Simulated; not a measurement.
# N vacancy in Si₃N₄: how the atoms around it move

An N vacancy in Si₃N₄, a crystal with space group P6₃/m: charge state +3, in a supercell of 83 atoms whose total spin moment was set to 2 μB. The atoms were relaxed with PBEsol.

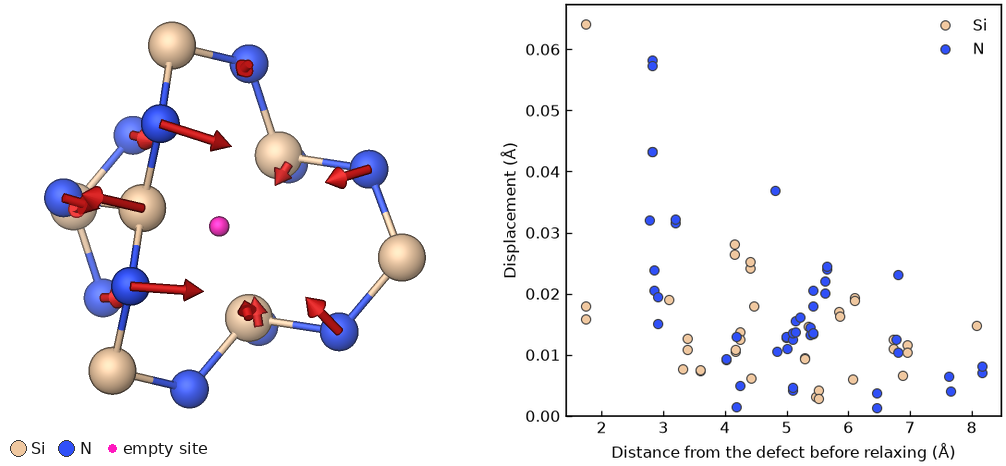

Left: the surroundings of the defect before relaxing, with arrows 23 times as long as the displacements. Right: how far each atom moves.

The nearest neighbours of the empty site are three Si. Their distance from it grows from 1.74 to 1.75 Å on average. They don't all do so alike: afterwards they lie between 1.73 and 1.80 Å away. The largest displacement is 0.06 Å; beyond 3.8 Å, half the shortest distance between a defect and its periodic image, no atom moves by more than 0.04 Å.

Measured cost: 4 min on 4 threads of Arm Neoverse V1, shared host (relaxation of atoms, PBEsol, spin-polarised, Si36N47, 83 atoms, charge +3, k-mesh 1×1×1, cutoff 420 eV).
